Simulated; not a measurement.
# Monolayer MoS2 with one adsorbed Ag in a 2 × 2 cell: relaxation and tunnelling images, part 2 of 4

Aim: relax monolayer MoS2 with one adsorbed Ag in a 2 × 2 cell, then simulate its STM images at several biases, and see how charge moves on adsorption.

DFT PBE+D3(BJ), scalar-relativistic, plane waves, PAW. The steps go on from the part before.

### 4 Relaxing the atoms

File input.yaml:

```yaml
crystal:
  lattice:
    - [6.3079020226, 5.8e-09, 0.0]
    - [-3.1539510163, 5.4628033933, 0.0]
    - [0.0, 0.0, 23.0748498015]
  atoms:
    - { symbol: S, position: [0.1666666667, 0.3333333333, 0.3900350415] }
    - { symbol: S, position: [0.1666666667, 0.8333333333, 0.3900350415] }
    - { symbol: S, position: [0.6666666667, 0.3333333333, 0.3900350415] }
    - { symbol: S, position: [0.6666666667, 0.8333333333, 0.3900350415] }
    - { symbol: Mo, position: [0.3333333333, 0.1666666667, 0.4579630326] }
    - { symbol: Mo, position: [0.3333333333, 0.6666666667, 0.4579630326] }
    - { symbol: Mo, position: [0.8333333333, 0.1666666667, 0.4579630326] }
    - { symbol: Mo, position: [0.8333333333, 0.6666666667, 0.4579630326] }
    - { symbol: S, position: [0.1666666667, 0.3333333333, 0.5258907384] }
    - { symbol: S, position: [0.1666666667, 0.8333333333, 0.5258907384] }
    - { symbol: S, position: [0.6666666667, 0.3333333333, 0.5258907384] }
    - { symbol: S, position: [0.6666666667, 0.8333333333, 0.5258907384] }
    - { symbol: Ag, position: [0.4166666667, 0.8333333333, 0.6099649585], spin: 1.0 }
basis:
  ecutwfc: 420.0
  fft_grid_basis: typed
kpoints:
  mp_grid: { grid: [6, 6, 1] }
hamiltonian:
  xc: pbe
  dispersion: d3bj
  pseudopotentials: { kind: paw }
scf:
  occupations: { method: gaussian, width: 0.05 }
output:
  forces: true
  eigenvalues: true
  populations: true
efield:
  axis: 3
  dipole_correction: true
  ramp_width: 0.04
magnetization:
  spin_polarized: true
relax:
  adjacent_minimum: "off"
  f_tol: 0.04
  max_steps: 40
```

The run is started by

```console
$ dft run input.yaml --threads 4 --pin off --max-ram 8847MiB --backend cpu --events-out ev --progress --plain --runs-dir out
```

What it wrote:

```text
Warning: RAYON_NUM_THREADS=4 ignored (pool sized by the plan → 4); use --threads N
Engine: dft, aarch64-unknown-linux-gnu
Pseudopotentials: kind: paw
Pseudopotential: S, paw, valence charge 6, recommended cutoff 420 eV (normal), S.paw
Pseudopotential: Mo, paw, valence charge 14, recommended cutoff 420 eV (normal), Mo.paw
Pseudopotential: Ag, paw, valence charge 19, recommended cutoff 420 eV (normal), Ag.paw
Functional definition: PBE
  parameter kappa = 0.804
  parameter beta = 0.06672455060314922
  exchange = pbe_x(kappa = kappa, mu = beta*pi^2/3)
  correlation = pbe_c(beta = beta)
Crystal: 13 atoms, lattice volume = 795.132 Å³
Basis set: ecut = 420 eV, 15545 PW (Γ), exchange–correlation on 90×90×320 points (8 copies of the dense FFT grid, shifted against one another)
Bands: 75, of which v1, the nominal top of the filled ones, is band 62 counted from 1 (61 counted from 0)
Symmetry: 2 space group operations
k-points: 13 of 36 (time reversal used)
Non-local potential: S, projectors of the file, l = 0: 2, l = 1: 2, l = 2: 2
Non-local potential: Mo, projectors of the file, l = 0: 3, l = 1: 2, l = 2: 2, l = 3: 1
Non-local potential: Ag, projectors of the file, l = 0: 3, l = 1: 2, l = 2: 2, l = 3: 1
PAW form: soft (Blöchl's): semilocal exchange-correlation on the pseudo side does not see the compensation charge
PAW one-centre angular grid: S, 110 points (default); XC on 64 Gauss nodes
PAW one-centre angular grid: Mo, 590 points (default); XC on 64 Gauss nodes
PAW one-centre angular grid: Ag, 590 points (default); XC on 64 Gauss nodes
Initial density: superposition of atomic densities (neutral atoms: chi_scale 0, normalization atom)
Starting moments: Σ|m| = 1 μB on 1 of 13 sites
Initial wavefunctions: pseudopotential atomic-orbital guess
Functional: x = pbe(κ = 0.804, μ = 0.2195149727645171), c = pbe(β = 0.06672455060314922)
SCF iter   1: F=—  HF=-34649.783648 eV  |F-HF|=—  |Δ(HF+E_count)|=         —  Δρ=2.54e-2 (↑2.54e-2 ↓2.32e-2)  dr2=2.47e1  dr2_m=6.82e-1  M=0.075 μB ∫|m|=0.106 μB  β_m=0.30  ethr=3.10e-3  p=-0.000 e·Å  D=-6.24e-7 V/Å  ΔV_dip=0.00 eV  dr2_dipole=5.18e-1  V_vac-E_F(+/−)=4.51/4.51 eV  ⟨swp⟩=9.1  Hψ=9209  notcnv=0
efield: sawtooth ramp at fractional position 0.9800 (placed from the atoms, in the widest stretch of the axis that holds none; the zero of the levels goes with the place), width 0.0400; the density the first Hamiltonian is built on has a dipole p = -0.000 e·Å; the dipole correction subtracts the counter field D = -6.24e-7 V/Å, which shifts the + side's vacuum level by +0.00 eV against the − side's; the planar-averaged density in the ramp window peaks in size at 1.7e-6 e/Å³
preconditioner: auto → LDOS  [metal: Δε(μ)=0.019 eV  Ē_g=8.150 eV  σ=0.050 eV  W_gap=0.21  n_scr=98 (ndim 8)  ℏωp=12.0 eV  f_vac=0.667  D(μ)=2.38/eV (n_scr^D=4)]
spin=Collinear: LDOS preconditioning applied to the charge; magnetization (m = ρ↑ − ρ↓) channel mixes plain (no charge-response kernel on spin).
SCF iter   2: F=—  HF=-34644.686549 eV  |F-HF|=—  |Δ(HF+E_count)|=    5.10e0  Δρ=1.20e-2 (↑1.20e-2 ↓1.13e-2)  dr2=3.39e0  dr2_m=3.65e-1  M=0.048 μB ∫|m|=0.074 μB  β_m=0.30  ethr=3.10e-3  p=0.094 e·Å  D=2.14e-2 V/Å  ΔV_dip=-0.49 eV  dr2_dipole=6.97e-2  V_vac-E_F(+/−)=4.27/4.76 eV  ⟨swp⟩=3.1  Hψ=3998  notcnv=0  defer=174  κ⁻¹=1.0e0(r=1)
SCF iter   3: F=—  HF=-34644.033436 eV  |F-HF|=—  |Δ(HF+E_count)|=   6.53e-1  Δρ=7.02e-3 (↑7.02e-3 ↓6.82e-3)  dr2=7.04e-1  dr2_m=1.93e-1  M=0.041 μB ∫|m|=0.061 μB  β_m=0.30  ethr=2.76e-3  p=0.096 e·Å  D=2.18e-2 V/Å  ΔV_dip=-0.50 eV  dr2_dipole=6.77e-2  V_vac-E_F(+/−)=4.04/4.54 eV  ⟨swp⟩=2.5  Hψ=3008  notcnv=0  defer=170  κ⁻¹=4.1e-2(r=2)
SCF iter   4: F=—  HF=-34643.977399 eV  |F-HF|=—  |Δ(HF+E_count)|=   5.60e-2  Δρ=4.56e-3 (↑4.56e-3 ↓4.35e-3)  dr2=2.20e-1  dr2_m=1.01e-1  M=0.035 μB ∫|m|=0.050 μB  β_m=0.30  ethr=5.72e-4  p=0.114 e·Å  D=2.60e-2 V/Å  ΔV_dip=-0.60 eV  dr2_dipole=4.04e-2  V_vac-E_F(+/−)=3.87/4.46 eV  ⟨swp⟩=2.9  Hψ=2393  notcnv=0  defer=163  κ⁻¹=4.5e-3(r=3)
SCF iter   5: F=—  HF=-34643.965752 eV  |F-HF|=—  |Δ(HF+E_count)|=   1.16e-2  Δρ=2.79e-3 (↑2.79e-3 ↓2.73e-3)  dr2=1.40e-2  dr2_m=5.31e-2  M=0.030 μB ∫|m|=0.039 μB  β_m=0.30  ethr=1.79e-4  p=0.167 e·Å  D=3.79e-2 V/Å  ΔV_dip=-0.88 eV  dr2_dipole=8.10e-4  V_vac-E_F(+/−)=3.67/4.54 eV  ⟨swp⟩=3.7  Hψ=3096  notcnv=0  defer=168  κ⁻¹=2.2e-4(r=4)
SCF iter   6: F=—  HF=-34643.969574 eV  |F-HF|=—  |Δ(HF+E_count)|=   3.82e-3  Δρ=2.00e-3 (↑2.00e-3 ↓1.96e-3)  dr2=3.32e-3  dr2_m=2.79e-2  M=0.024 μB ∫|m|=0.031 μB  β_m=0.30  ethr=1.14e-5  p=0.172 e·Å  D=3.92e-2 V/Å  ΔV_dip=-0.90 eV  dr2_dipole=4.42e-4  V_vac-E_F(+/−)=3.65/4.55 eV  ⟨swp⟩=2.5  Hψ=3093  notcnv=0  defer=161  κ⁻¹=8.6e-5(r=5)
SCF iter   7: F=—  HF=-34643.972233 eV  |F-HF|=—  |Δ(HF+E_count)|=   2.66e-3  Δρ=1.43e-3 (↑1.43e-3 ↓1.43e-3)  dr2=1.06e-3  dr2_m=1.47e-2  M=0.019 μB ∫|m|=0.025 μB  β_m=0.34  ethr=2.70e-6  p=0.178 e·Å  D=4.05e-2 V/Å  ΔV_dip=-0.94 eV  dr2_dipole=4.06e-5  V_vac-E_F(+/−)=3.63/4.56 eV  ⟨swp⟩=2.1  Hψ=2699  notcnv=0  defer=161
Mixer restart at iter 7: flushing history
spin-set hold released at iteration 7 (site moments contracting): the magnetisation degrees of freedom join the quasi-Newton model from the next iteration; the mixer history was flushed
SCF iter   8: F=—  HF=-34643.973828 eV  |F-HF|=—  |Δ(HF+E_count)|=   1.59e-3  Δρ=9.78e-4 (↑9.78e-4 ↓9.69e-4)  dr2=4.24e-4  dr2_m=6.81e-3  M=0.015 μB ∫|m|=0.019 μB  β_m=0.63  ethr=8.60e-7  p=0.177 e·Å  D=4.04e-2 V/Å  ΔV_dip=-0.93 eV  dr2_dipole=9.11e-5  V_vac-E_F(+/−)=3.62/4.56 eV  ⟨swp⟩=2.0  Hψ=2528  notcnv=0  defer=161
density mixer auto → msr1: a metal under ldos (density of states about μ 0.53 of a free-electron gas's, 98 screened modes)
SCF iter   9: F=—  HF=-34643.976734 eV  |F-HF|=—  |Δ(HF+E_count)|=   2.91e-3  Δρ=3.04e-4 (↑3.04e-4 ↓3.04e-4)  dr2=1.13e-2  dr2_m=1.69e-5  M=0.004 μB ∫|m|=0.006 μB  β_m=0.43  ethr=3.45e-7  p=0.187 e·Å  D=4.27e-2 V/Å  ΔV_dip=-0.98 eV  dr2_dipole=6.78e-4  V_vac-E_F(+/−)=3.62/4.60 eV  ⟨swp⟩=3.0  Hψ=4089  notcnv=0  defer=161
SCF iter  10: F=—  HF=-34643.975367 eV  |F-HF|=—  |Δ(HF+E_count)|=   1.37e-3  Δρ=3.10e-5 (↑3.10e-5 ↓2.82e-5)  dr2=3.76e-5  dr2_m=4.75e-6  M=0.003 μB ∫|m|=0.005 μB  β_m=0.52  ethr=3.45e-7  p=0.180 e·Å  D=4.10e-2 V/Å  ΔV_dip=-0.95 eV  dr2_dipole=9.03e-6  V_vac-E_F(+/−)=3.62/4.56 eV  ⟨swp⟩=3.0  Hψ=3918  notcnv=0  defer=161
SCF iter  11: F=—  HF=-34643.975380 eV  |F-HF|=—  |Δ(HF+E_count)|=   1.31e-5  Δρ=1.93e-5 (↑1.65e-5 ↓1.93e-5)  dr2=1.13e-5  dr2_m=1.85e-6  M=0.002 μB ∫|m|=0.004 μB  β_m=0.68  ethr=3.05e-8  p=0.181 e·Å  D=4.11e-2 V/Å  ΔV_dip=-0.95 eV  dr2_dipole=2.50e-6  V_vac-E_F(+/−)=3.62/4.56 eV  ⟨swp⟩=14.2  Hψ=9120  notcnv=0
SCF iter  12: F=—  HF=-34643.975387 eV  |F-HF|=—  |Δ(HF+E_count)|=   7.16e-6  Δρ=8.61e-6 (↑8.61e-6 ↓8.34e-6)  dr2=7.34e-6  dr2_m=9.77e-8  M=0.001 μB ∫|m|=0.002 μB  β_m=0.57  ethr=9.15e-9  p=0.181 e·Å  D=4.12e-2 V/Å  ΔV_dip=-0.95 eV  dr2_dipole=1.08e-6  V_vac-E_F(+/−)=3.61/4.57 eV  ⟨swp⟩=5.3  Hψ=6501  notcnv=0
SCF iter  13: F=-34643.975386 eV  HF=-34643.975387 eV  |F-HF|=8.03e-7  |Δ(HF+E_count)|=   8.56e-8  Δρ=3.60e-6 (↑3.60e-6 ↓3.41e-6)  dr2=1.04e-6  dr2_m=4.45e-8  M=0.001 μB ∫|m|=0.001 μB  ethr=5.97e-9  p=0.181 e·Å  D=4.12e-2 V/Å  ΔV_dip=-0.95 eV  dr2_dipole=2.34e-7  V_vac-E_F(+/−)=3.61/4.57 eV  ⟨swp⟩=4.0  Hψ=4933  notcnv=0
WARN: the starting moments were not kept: the SCF closed with an absolute magnetisation of 1.2e-3 μB, where they sum to 1 μB in size (1 site). That is at most 0.1 of that sum. Measured as dr2_m measures the in/out step, that magnetisation stands 6.2e-8 eV from none, at or under the dr2_threshold of 4.0e-5 eV: it is no larger than a step whose dr2_m would equal this threshold. The system may hold no moment; this SCF shows only that its start led to no more than that. To try another start: raise the starting moments (crystal.atoms[].spin, magnetization.per_species, magnetization.initial_magnetization, or on a non-collinear deck that types none of these the spinor_matrix: blocks that start its atoms; where the total moment is fixed, keep their sum and leave initial_magnetization as it is; typed ones take the place of any that the run laid by itself, positive ones on a crystal's lanthanoids without a Hubbard term where scf.initial_density.shell_occupations: [] is typed) or, if the notice of its spin-set hold's release reads "site moments contracting" or "site moments show no strong build", lengthen the hold (scf.mixing.spin_hold: { on: { confirm: 4 } }). Each may lead to a state that holds a moment. A second SCF, from the converged charge density, with the starting moments and any scf.initial_density.shell_occupations laid on it anew, would have followed, and was not run: the deck does not ask for one (magnetization.retry_lost_moments is false, the default). To let it run, set magnetization.retry_lost_moments: true and run the deck again, where that key's refused combinations let it; where memory then withholds it, that run's warning says so.
SCF 1 converged in 13 iterations: F = -34643.975386 eV  dr2 = 1.04e-6
relax step   1: F+E_penalty+E_count = -34643.97538606 eV  Δ(F+E_penalty+E_count) = +0.000e0 eV  max|allowed force component| = 5.216e-1 eV/Å  Δτ_max = 0.0000 Å  (13 SCF iters, dr2 threshold 4.00e-5 eV, accepted)
[... from here on, the SCF cycles and remarks between the steps are left out ...]
relax step   2: F+E_penalty+E_count = -34644.01306695 eV  Δ(F+E_penalty+E_count) = -3.768e-2 eV  max|allowed force component| = 2.059e-1 eV/Å  Δτ_max = 0.0865 Å  (9 SCF iters, dr2 threshold 1.70e-5 eV, accepted)
relax step   3: F+E_penalty+E_count = -34644.03783278 eV  Δ(F+E_penalty+E_count) = -2.477e-2 eV  max|allowed force component| = 1.121e-1 eV/Å  Δτ_max = 0.1833 Å  (11 SCF iters, dr2 threshold 2.65e-6 eV, accepted)
relax step   4: F+E_penalty+E_count = -34644.06293372 eV  Δ(F+E_penalty+E_count) = -2.510e-2 eV  max|allowed force component| = 1.132e-1 eV/Å  Δτ_max = 0.1954 Å  (10 SCF iters, dr2 threshold 1.96e-6 eV, accepted)
relax step   5: F+E_penalty+E_count = -34644.08864105 eV  Δ(F+E_penalty+E_count) = -2.571e-2 eV  max|allowed force component| = 9.291e-2 eV/Å  Δτ_max = 0.2000 Å  (9 SCF iters, dr2 threshold 3.80e-6 eV, accepted)
relax step   6: F+E_penalty+E_count = -34644.10277850 eV  Δ(F+E_penalty+E_count) = -1.414e-2 eV  max|allowed force component| = 3.234e-2 eV/Å  Δτ_max = 0.1949 Å  (9 SCF iters, dr2 threshold 5.82e-6 eV, accepted)
relax step   7: F+E_penalty+E_count = -34644.10277857 eV  Δ(F+E_penalty+E_count) = -7.293e-8 eV  max|allowed force component| = 3.233e-2 eV/Å  Δτ_max = 0.0000 Å  (4 SCF iters, accepted)
SCF converged after 4 iterations
Stability not checked: this state was not tested for a lower state beside it, because the mixer in use, unlike msr1, does not test its closes by its own steps (another_mixer; see scf.mixing.algorithm and scf.lower_state_search)
Magnetization: 0.0000 μB (61.5000 up, 61.5000 down)
Absolute magnetization: 0.0000 μB (∫|ρ↑−ρ↓|, with the PAW one-centre terms)
Spin contamination: 0.0000 ħ² per cell (⟨S²⟩ above its minimum at these occupations)
Per-site moments (μB) at R_I (Å): [(-7.993687980071633e-8, 0.9923771700292993), (1.2331287195181748e-7, 0.9878925267139516), (1.0943174720506733e-7, 0.987186392760577), (1.2331287197350902e-7, 0.9878925267139514), (9.143053310827584e-7, 0.9901230237499026), (1.3071969769313114e-7, 0.9906957320614614), (9.143053310603219e-7, 0.9901230237499025), (-2.6864170088227325e-6, 0.987186392760577), (1.1071033402238971e-7, 0.9942962103623514), (3.1711354291829234e-7, 0.9901230237499026), (6.655626533979968e-8, 0.9910908831666747), (3.1711354285119373e-7, 0.9901230237499025), (8.441424314250272e-7, 1.1054395855335952)]
Free energy (F): -34644.102779 eV
Harris-Foulkes:  -34644.102779 eV  (|F-HF|=4.77e-9)
Internal energy: -34644.099821 eV  (E = F + TS)
E sigma→0 (E₀):  -34644.101300 eV
Entropy (-TS):   -0.002957 eV (-0.227 meV/atom)
Fermi energy:    0.629098 eV
Dipole field:    D = 0.045498 V/Å  (p = 0.199927 e·Å, saw-weighted, corrected)
Work function:   Φ+ = 3.5854 eV   Φ− = 4.6353 eV
Levels:          The Fermi level and band energies are counted from a zero that moves with the ramp; work functions are not
--- Per-component energies (eV) ---
  E_band       = -2308.880302
  E_kinetic    = 3155.610513
  E_local      = -95961.094500  (includes V_loc(G=0)·N_el)
  E_nonlocal   = 879.441648
  E_hartree    = 46248.905529
  E_xc         = -1697.762610
  E_vxc        = -1853.191358  (∫ρ·V_xc dr)
  E_paw        = -21511.177942  (= ΣΔE_a)
  E_vpaw       = -1029.845683  (= ΣTr[D̂ρ^β])
  E_aug_tail   = 0.000475  (compensation charges beyond the density's cutoff)
  E_efield     = 0.004548  (sawtooth field / dipole correction)
  E_vefield    = 2.386574  (∫n·V_field dr)
  E_ewald      = 34246.232288
  E_disp       = -4.259768  (pairwise vdW)
  E_smearing   = -0.002957  (= −TS)
  E_closure    = -0.000000  (closes the sum)
  Σ components = -34644.102779   (vs F -34644.102779, Δ=0.00e0)
--- Forces (eV/Å), atoms counted from 1 ---
  atom   1  S      0.00000000    -0.00318669    -0.00109296
  atom   2  S      0.00000502    -0.00410791     0.01250255
  atom   3  S      0.00000000    -0.00272482     0.00331350
  atom   4  S     -0.00000502    -0.00410791     0.01250255
  atom   5  Mo    -0.01371220     0.01197239    -0.01279551
  atom   6  Mo     0.00000000    -0.01779583    -0.00443272
  atom   7  Mo     0.01371220     0.01197239    -0.01279551
  atom   8  Mo     0.00000000    -0.01377147     0.01519985
  atom   9  S      0.00000000    -0.00263624     0.00687231
  atom  10  S      0.00753699    -0.00459587    -0.00105568
  atom  11  S     -0.00000000     0.01539360    -0.03232794
  atom  12  S     -0.00753699    -0.00459587    -0.00105568
  atom  13  Ag    -0.00000000     0.01820674     0.01514836
  max |Σ_I F_I| component: 2.25e-5 eV/Å
--- Band table (eV; the first three rows and the last of 26) ---
  k-point 0 ↑: bands = ["-90.9409", "-61.5314", "-61.4969", "-61.4963", "-61.4221", "-54.4968", "-54.4393", "-54.4384", "-35.8769", "-35.8227", "-35.8223", "-35.6901", "-35.6181", "-35.6169", "-35.5732", "-35.5328", "-35.5324", "-35.5322", "-35.4154", "-35.4153", "-14.9698", "-13.6971", "-13.1069", "-13.0884", "-12.9665", "-12.8048", "-12.8033", "-12.8000", "-6.8986", "-6.6105", "-6.6053", "-6.4961", "-5.8070", "-5.8046", "-5.7284", "-5.0924", "-5.0741", "-4.8348", "-3.9496", "-3.9417", "-3.8913", "-3.6310", "-3.6191", "-3.4032", "-3.2756", "-3.2743", "-3.2287", "-3.2278", "-3.2126", "-2.6021", "-2.4767", "-2.4651", "-2.1402", "-2.1379", "-1.6611", "-1.6072", "-1.6025", "-1.4129", "-1.3452", "-1.3383", "-1.0074", "1.1346", "1.6253", "1.6574", "1.6575", "2.0527", "2.0559", "2.0852", "2.1193", "2.1202", "2.3135", "2.3141", "2.9290", "2.9354", "3.0884"]
[... 3 lines left out ...]
--- Relaxed structure (7 steps of the walk, 7 accepted, 0 SCFs on fresh bases) ---
  F+E_penalty+E_count = -34644.10277857 eV   max|allowed force component| = 3.233e-2 eV/Å
  atoms:
    - { symbol: S, position: [0.16054780151380446, 0.32109560302760903, 0.39000821482598647] }
    - { symbol: S, position: [0.16103484845799276, 0.8214633650429082, 0.3894524335691773] }
    - { symbol: S, position: [0.660207890497274, 0.3204157809945479, 0.38953651712143633] }
    - { symbol: S, position: [0.6604285165849154, 0.821463365042908, 0.3894524335691773] }
    - { symbol: Mo, position: [0.32765172260314557, 0.1538621828739188, 0.4579342528784282] }
    - { symbol: Mo, position: [0.3277600469377924, 0.6555200938755849, 0.4578437614374362] }
    - { symbol: Mo, position: [0.8262104602707732, 0.1538621828739188, 0.4579342528784282] }
    - { symbol: Mo, position: [0.8271138160096059, 0.6542276320192116, 0.4567019095103686] }
    - { symbol: S, position: [0.1606676117472584, 0.32133522349451693, 0.5260702448059869] }
    - { symbol: S, position: [0.16182122196148768, 0.8217242910273108, 0.5260353298586758] }
    - { symbol: S, position: [0.6594425666471951, 0.31888513329439033, 0.5262846964439292] }
    - { symbol: S, position: [0.6599030690658233, 0.8217242910273108, 0.5260353298586758] }
    - { symbol: Ag, position: [0.4905437609529319, 0.9810875219058638, 0.6122308317422932] }
--- Löwdin populations: 13 sites ---
  site symbol       q [e]    m [muB]
     0      S      6.0609    -0.0000
     1      S      6.0532     0.0000
     2      S      6.0524     0.0000
     3      S      6.0532     0.0000
     4     Mo     13.6864     0.0000
     5     Mo     13.6866     0.0000
     6     Mo     13.6864     0.0000
     7     Mo     13.6917    -0.0000
     8      S      6.1037     0.0000
     9      S      6.1142     0.0000
    10      S      6.1166     0.0000
    11      S      6.1142     0.0000
    12     Ag     18.7252     0.0000
  spilling = 0.006953 (of n_electrons = 123.000000)
```

It took 5.6 min on 4 threads of Arm Neoverse V2, shared host; peak memory 2.4 GiB.

Relaxation path:

| step | energy from step 1 (eV/cell) | largest force component (eV/Å) |
| --- | --- | --- |
| 1 | 0.0000 | 0.5216 |
| 2 | -0.0377 | 0.2059 |
| 3 | -0.0624 | 0.1121 |
| 4 | -0.0875 | 0.1132 |
| 5 | -0.1133 | 0.0929 |
| 6 | -0.1274 | 0.0323 |
| 7 | -0.1274 | 0.0323 |

Step 1 is the start.

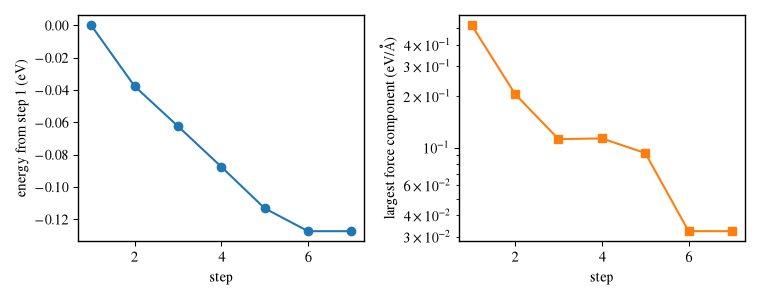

Energy and largest force along the relaxation.

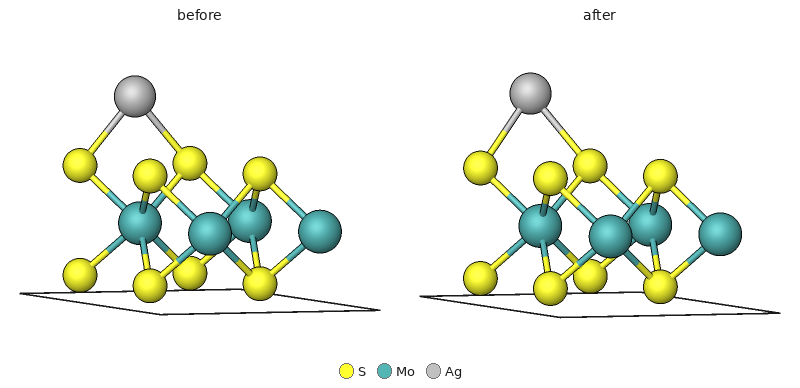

The structure before (left) and after (right) the relaxation, drawn at the same scale.

This gives work function 3.59 eV (top face), 4.64 eV (bottom face); dipole along +c 0.200 e·Å per cell.

[end of part 2 of 4]
